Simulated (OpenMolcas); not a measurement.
## Multiconfigurational calculation for V³⁺

System: V³⁺, among 6 point charges of −2 e at 2.05 Å, octahedron (Oh), whose field is part of the energies.
Method: state-averaged CASSCF, active space 2 electrons in the shell 3d, basis ANO-RCC-VDZP, DKH2 scalar Hamiltonian, spin-orbit coupling by RASSI with atomic mean-field integrals (OpenMolcas).

**Key numbers**

```
                                 quantity                      value
                                  outcome                  converged
      energy of the lowest spin-free term         −955.68885 hartree
    energy of the lowest spin-orbit level         −955.68972 hartree
largest spread among components of a term                   0.0 cm⁻¹
                                 hardware  1 CPU thread, shared host
                                wall time                      3.4 s
```

**Remarks**

Without dynamic correlation the splittings between terms come out too large, often by 20 to 50 %. Caveats: point charges lack covalency, field too small at true ligand charges.

**Input file**
```
&GATEWAY
Coord
1

V 0.0 0.0 0.0
Basis=ANO-RCC-VDZP
Group=XYZ
NoMove
AngMom=0.0 0.0 0.0
AMFI
XField
3 Angstrom 0
2.050000 0.000000 0.000000 -2.000000
0.000000 2.050000 0.000000 -2.000000
0.000000 0.000000 2.050000 -2.000000
&SEWARD
&RASSCF
FileOrb=start.orb
Symmetry=1
Spin=3
nActEl=2 0 0
Inactive=3 6
Ras2=5 0
CIRoot=10 10 1
SDav=10
CIMx=300
Iter=120 100
PrWF=0.3
OrbListing=Nothing
MaxOrb=0
>>> COPY $Project.JobIph JOB001
&RASSCF
FileOrb=start.orb
Symmetry=1
Spin=1
nActEl=2 0 0
Inactive=3 6
Ras2=5 0
CIRoot=15 15 1
SDav=15
CIMx=300
Iter=120 100
PrWF=0.3
OrbListing=Nothing
MaxOrb=0
>>> COPY $Project.JobIph JOB002
&RASSI
NrOfJobIphs=2 10 15
1 2 3 4 5 6 7 8 9 10
1 2 3 4 5 6 7 8 9 10 11 12 13 14 15
IphNames
JOB001
JOB002
EJob
SpinOrbit
DIPRint=1.0
SOCoupling=1000.0
Subsets=2
Property=9
'ANGMOM' 1 'ANGMOM' 2 'ANGMOM' 3 'MLTPL  1' 1 'MLTPL  1' 2 'MLTPL  1' 3
'AMFI' 1 'AMFI' 2 'AMFI' 3
SOProperty=3
'ANGMOM' 1 'ANGMOM' 2 'ANGMOM' 3
```

The file start.orb holds starting orbitals from an earlier step. A driver script formed the levels outside the program, from RASSI's spin-orbit matrix and the active-space energies, averaged over the components of each term or state.

**Log (extracts)**
```
--- SEWARD ---
Basis set label: V.ANO-RCC...5S4P2D1F.

      Electronic valence basis set:
      ------------------
      Associated Effective Charge  23.000000 au
      Associated Actual Charge     23.000000 au
      Nuclear Model: Point charge

      Shell  nPrim  nBasis  Cartesian Spherical Contaminant
         s      21       5        X
         p      15       4        X
         d      10       2                 X
         f       6       1                 X
                  Relativistic Douglas-Kroll-Hess integrals:
                    - DKH order of Hamiltonian: 2
                    - DKH order of Properties : 0
                  Atomic mean-field integrals
--- RASSCF ---
Wave function specifications:
      -----------------------------

      Number of closed shell electrons          18
      Number of electrons in active shells       2
      Max number of holes in RAS1 space          0
      Max nr of electrons in RAS3 space          0
      Number of inactive orbitals                9
      Number of active orbitals                  5
      Number of secondary orbitals              20
      Spin quantum number                      1.0
      State symmetry                             1
Orbital specifications:
      -----------------------

      Symmetry species                           1   2
                                                ag  au
      Frozen orbitals                            0   0
      Inactive orbitals                          3   6
      Active orbitals                            5   0
      RAS1 orbitals                              0   0
      RAS2 orbitals                              5   0
      RAS3 orbitals                              0   0
      Secondary orbitals                         7  13
      Deleted orbitals                           0   0
      Number of basis functions                 15  19
      Number of CSFs                            10
      Number of root(s) required                10
      Iter CI   SX   CI       RASSCF       Energy    max ROT     max BLB   max BLB  Level Ln srch  Step   QN
          iter iter root      energy       change     param      element    value   shift minimum  type update
 Nr of preliminary CI iterations:   1
        1   1    6    0  -955.49107240    0.00E+00  -1.74E-01*   5  11 2 -3.26E-01*  0.81   0.00    SX    NO
        2   1    5    0  -955.64119216   -1.50E-01*  4.82E-02    6  12 2  3.99E-02*  0.94   0.00    SX    NO
        3   1    5    0  -955.64989660   -8.70E-03*  1.94E-02    6  12 2  2.51E-02*  0.96   0.00    SX    NO
        4   1    5    0  -955.65157531   -1.68E-03* -8.18E-03    6  12 2  1.15E-02*  0.97   0.00    SX    NO
        5   1    4    0  -955.65192202   -3.47E-04* -6.72E-03    4  10 2  5.14E-03*  0.97   1.85    LS   YES
        6   1    4    0  -955.65201401   -9.20E-05* -7.22E-04    5   8 2 -8.89E-04*  0.97   1.03    QN   YES
        7   1    4    0  -955.65201598   -1.97E-06* -5.20E-04    6   9 2 -3.52E-04*  0.97   1.72    LS   YES
        8   1    4    0  -955.65201640   -4.20E-07* -2.01E-04    1  10 2 -1.29E-04*  0.97   1.00    QN   YES
        9   1    4    0  -955.65201645   -5.20E-08*  2.78E-05    4   7 2  3.14E-05   0.97   1.11    QN   YES
       10   1    3    0  -955.65201645   -1.86E-09  -5.78E-06    4   7 2  1.15E-05   0.97   1.29    QN   YES
      Convergence after 10 iterations
       11   1    3    0  -955.65201645   -1.85E-10  -5.78E-06    5   8 2  1.23E-06   0.97   1.29    QN   YES
      Natural orbitals and occupation numbers for root  1
      sym 1:  -0.000000   0.877021   0.122979   0.877021   0.122979
      Natural orbitals and occupation numbers for root  2
      sym 1:   0.052779   0.052779   0.947221   0.947221   0.000000
      Natural orbitals and occupation numbers for root  3
      sym 1:   0.947208   0.947208  -0.000000   0.052792   0.052792
::    RASSCF root number  1 Total energy:   -955.68885298
::    RASSCF root number  2 Total energy:   -955.68885298
::    RASSCF root number  3 Total energy:   -955.68885298
::    RASSCF root number  4 Total energy:   -955.66987716
::    RASSCF root number  5 Total energy:   -955.66987716
::    RASSCF root number  6 Total energy:   -955.66987716
::    RASSCF root number  7 Total energy:   -955.64681499
::    RASSCF root number  8 Total energy:   -955.59905304
::    RASSCF root number  9 Total energy:   -955.59905304
::    RASSCF root number 10 Total energy:   -955.59905304
--- RASSCF ---
Wave function specifications:
      -----------------------------

      Number of closed shell electrons          18
      Number of electrons in active shells       2
      Max number of holes in RAS1 space          0
      Max nr of electrons in RAS3 space          0
      Number of inactive orbitals                9
      Number of active orbitals                  5
      Number of secondary orbitals              20
      Spin quantum number                      0.0
      State symmetry                             1
Orbital specifications:
      -----------------------

      Symmetry species                           1   2
                                                ag  au
      Frozen orbitals                            0   0
      Inactive orbitals                          3   6
      Active orbitals                            5   0
      RAS1 orbitals                              0   0
      RAS2 orbitals                              5   0
      RAS3 orbitals                              0   0
      Secondary orbitals                         7  13
      Deleted orbitals                           0   0
      Number of basis functions                 15  19
      Number of CSFs                            15
      Number of root(s) required                15
      Iter CI   SX   CI       RASSCF       Energy    max ROT     max BLB   max BLB  Level Ln srch  Step   QN
          iter iter root      energy       change     param      element    value   shift minimum  type update
 Nr of preliminary CI iterations:   1
        1   1    3    0  -955.57971241    0.00E+00   9.87E-03    8  15 1 -6.40E-03*  0.97   0.00    SX    NO
        2   1    5    0  -955.58027070   -5.58E-04*  4.22E-03    4  12 2 -4.81E-03*  0.96   0.00    SX    NO
        3   1    4    0  -955.58038273   -1.12E-04* -2.05E-03    4  12 2 -2.66E-03*  0.96   0.00    SX    NO
        4   1    4    0  -955.58040874   -2.60E-05*  1.01E-03    4  12 2 -1.30E-03*  0.96   0.00    SX    NO
        5   1    4    0  -955.58041488   -6.14E-06* -9.60E-04    4  12 2 -6.23E-04*  0.96   1.95    LS   YES
        6   1    4    0  -955.58041679   -1.91E-06* -5.41E-05    8  15 1  4.02E-05   0.96   1.00    QN   YES
        7   1    3    0  -955.58041680   -1.12E-08* -4.44E-05    8  15 1  1.81E-05   0.96   1.77    QN   YES
        8   1    3    0  -955.58041681   -2.69E-09  -3.86E-07    4   9 2 -2.13E-06   0.96   1.00    QN   YES
      Convergence after  8 iterations
        9   1    3    0  -955.58041681   -3.41E-12  -3.86E-07    4   9 2 -7.88E-07   0.96   1.00    QN   YES
      Natural orbitals and occupation numbers for root  1
      sym 1:   0.805670   0.817240   0.000007   0.184568   0.192515
      Natural orbitals and occupation numbers for root  2
      sym 1:   0.006163   0.946308   0.638760   0.094948   0.313822
      Natural orbitals and occupation numbers for root  3
      sym 1:   0.266146   0.824346   0.190319   0.718807   0.000381
::    RASSCF root number  1 Total energy:   -955.62231947
::    RASSCF root number  2 Total energy:   -955.62231947
::    RASSCF root number  3 Total energy:   -955.62231947
::    RASSCF root number  4 Total energy:   -955.61842542
::    RASSCF root number  5 Total energy:   -955.61842542
::    RASSCF root number  6 Total energy:   -955.58362304
::    RASSCF root number  7 Total energy:   -955.58362304
::    RASSCF root number  8 Total energy:   -955.58362304
::    RASSCF root number  9 Total energy:   -955.57359773
::    RASSCF root number 10 Total energy:   -955.57359773
::    RASSCF root number 11 Total energy:   -955.57359773
::    RASSCF root number 12 Total energy:   -955.57331518
::    RASSCF root number 13 Total energy:   -955.56214391
::    RASSCF root number 14 Total energy:   -955.56214391
::    RASSCF root number 15 Total energy:   -955.43317756
--- RASSI ---
SPIN-FREE ENERGIES:
  (Shifted by EMIN (a.u.) =       -955.6888529846)

 SF State       Relative EMIN(au)   Rel lowest level(eV)    D:o, cm**(-1)      L_eff

     1             0.0000000000        0.0000000000              0.0000         3.0
     2             0.0000000000        0.0000000000              0.0000         3.0
     3             0.0000000000        0.0000000000              0.0000         3.0
     4             0.0189758206        0.5163583849           4164.7112         3.0
     5             0.0189758206        0.5163583849           4164.7112         3.0
     6             0.0189758206        0.5163583849           4164.7112         3.0
     7             0.0420379985        1.1439122155           9226.2742         3.0
    11             0.0665335162        1.8104692087          14602.4190         2.3
    12             0.0665335162        1.8104692087          14602.4190         2.3
    13             0.0665335162        1.8104692087          14602.4190         2.3
    14             0.0704275687        1.9164317749          15457.0647         2.6
    15             0.0704275687        1.9164317749          15457.0647         2.6
    10             0.0897999469        2.4435810394          19708.8102         1.0
     8             0.0897999469        2.4435810394          19708.8102         1.0
     9             0.0897999469        2.4435810394          19708.8102         1.0
    16             0.1052299409        2.8634525654          23095.3025         3.8
    17             0.1052299409        2.8634525654          23095.3025         3.8
    18             0.1052299409        2.8634525654          23095.3025         3.8
    19             0.1152552580        3.1362553412          25295.6053         4.0
    20             0.1152552580        3.1362553412          25295.6053         4.0
    21             0.1152552580        3.1362553412          25295.6053         4.0
    22             0.1155378079        3.1439439158          25357.6178         3.9
    23             0.1267090786        3.4479296781          27809.4283         3.6
    24             0.1267090786        3.4479296781          27809.4283         3.6
    25             0.2556754273        6.9572828050          56114.2701         0.5
     Dipole printing threshold changed to   1.00000000E+00
Eigenvalues of complex Hamiltonian:
   -----------------------------------
  (Shifted by EMIN (a.u.) =       -955.6888529846)

 SO State       Relative EMIN(au)   Rel lowest level(eV)    D:o, cm**(-1)     J-value

     1            -0.0008694397        0.0000000000              0.0000         2.0
     2            -0.0008694397        0.0000000000              0.0000         2.2
     3            -0.0007746060        0.0025805578             20.8136         2.1
     4            -0.0007746060        0.0025805578             20.8136         2.2
     5            -0.0007746060        0.0025805578             20.8136         2.2
     6             0.0006610537        0.0416468489            335.9045         2.3
     7             0.0006610537        0.0416468489            335.9045         3.1
     8             0.0006610537        0.0416468489            335.9045         3.1
     9             0.0014195296        0.0622860286            502.3707         3.2
    10             0.0184981250        0.5270182851           4250.6891         2.4
    11             0.0186689505        0.5316666826           4288.1810         2.4
    12             0.0186689505        0.5316666826           4288.1810         2.5
    13             0.0186689505        0.5316666826           4288.1810         2.4
    14             0.0192589514        0.5477214251           4417.6712         2.9
    15             0.0192589514        0.5477214251           4417.6712         2.9
    16             0.0192589514        0.5477214251           4417.6712         2.5
    17             0.0193349684        0.5497899533           4434.3550         3.0
    18             0.0193349684        0.5497899533           4434.3550         2.6
    19             0.0421029043        1.1693370524           9431.3394         2.6
    20             0.0421029043        1.1693370524           9431.3394         2.8
    21             0.0421029043        1.1693370524           9431.3394         2.6
    22             0.0665155799        1.8336397971          14789.3023         1.5
    23             0.0665155799        1.8336397971          14789.3023         1.9
    24             0.0665155799        1.8336397971          14789.3023         1.9
    25             0.0703574164        1.9381814939          15632.4880         2.1
    26             0.0703574164        1.9381814939          15632.4880         2.1
    27             0.0888124420        2.4403683222          19682.8979         0.1
    28             0.0893246135        2.4543052194          19795.3066         0.7
    29             0.0893246135        2.4543052194          19795.3066         0.7
    30             0.0893246135        2.4543052194          19795.3066         1.0
    31             0.0903301106        2.4816661896          20015.9877         1.8
    32             0.0903301106        2.4816661896          20015.9877         1.8
    33             0.0903301106        2.4816661896          20015.9877         1.0
    34             0.0903537766        2.4823101750          20021.1818         2.0
    35             0.0903537766        2.4823101750          20021.1818         1.0
    36             0.1052565882        2.8878363368          23291.9709         3.3
    37             0.1052565882        2.8878363368          23291.9709         2.9
    38             0.1052565882        2.8878363368          23291.9709         2.9
    39             0.1152641025        3.1601546741          25488.3664         3.8
    40             0.1152641025        3.1601546741          25488.3664         3.8
    41             0.1152641025        3.1601546741          25488.3664         1.6
Weights of the five most important spin-orbit-free states for each spin-orbit state.

 SO State  Total energy (au)           Spin-free states, spin, and weights
 -------------------------------------------------------------------------------------------------------
    1        -0.000869       3 1.0  0.4691    2 1.0  0.3731    1 1.0  0.1507    6 1.0  0.0034    4 1.0  0.0021
    2        -0.000869       1 1.0  0.5113    2 1.0  0.2889    3 1.0  0.1929    5 1.0  0.0033    4 1.0  0.0024
    3        -0.000775       3 1.0  0.4855    2 1.0  0.4704    1 1.0  0.0414    5 1.0  0.0012    4 1.0  0.0012
    4        -0.000775       1 1.0  0.4939    2 1.0  0.2920    3 1.0  0.2115    6 1.0  0.0012    4 1.0  0.0007
    5        -0.000775       1 1.0  0.4621    3 1.0  0.3003    2 1.0  0.2350    6 1.0  0.0011    5 1.0  0.0007
    6         0.000661       3 1.0  0.4912    2 1.0  0.4864    1 1.0  0.0198    5 1.0  0.0013    4 1.0  0.0013
    7         0.000661       3 1.0  0.4978    1 1.0  0.4871    2 1.0  0.0125    5 1.0  0.0013    6 1.0  0.0013
    8         0.000661       2 1.0  0.4984    1 1.0  0.4905    3 1.0  0.0084    4 1.0  0.0013    6 1.0  0.0013
    9         0.001420       1 1.0  0.3333    2 1.0  0.3333    3 1.0  0.3333   22 0.0  0.0001   10 1.0  0.0000
   10         0.018498       4 1.0  0.3333    5 1.0  0.3333    6 1.0  0.3333    1 1.0  0.0000    2 1.0  0.0000
   11         0.018669       6 1.0  0.4966    5 1.0  0.4932    7 1.0  0.0036    4 1.0  0.0035    1 1.0  0.0012
   12         0.018669       5 1.0  0.4966    4 1.0  0.4966    7 1.0  0.0036    3 1.0  0.0012    2 1.0  0.0012
```

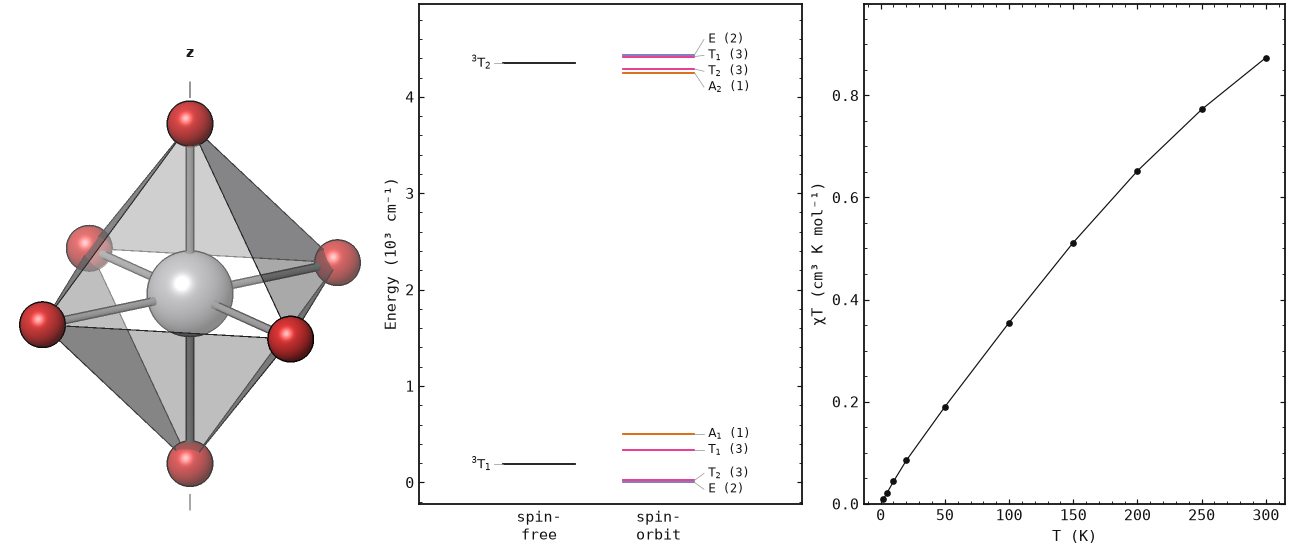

*V³⁺ (3d²) among 6 point charges of −2 e at 2.05 Å, arranged as: octahedron (Oh), with its levels and susceptibility. Labels give the representation in O, Td, D4 or D3 as the site allows (double group for half-integer spin) where it could be assigned and, in brackets, the degeneracy; spin-free states, where drawn, share the zero of the spin-orbit levels. Powder susceptibility by Van Vleck's formula.*

The ground level is E, doubly degenerate, 100 % from states of spin multiplicity 3. Its principal g values are all close to zero. The next level lies at 21 cm⁻¹ (T₂). The lowest spin-free state is ³T₁, from the free-ion F term; of the same spin there follows at 4,160 cm⁻¹ (³T₂) above it. χT is 0.00852 cm³ K mol⁻¹ at 2 K and 0.874 at 300 K, an effective moment of 2.64 μB.
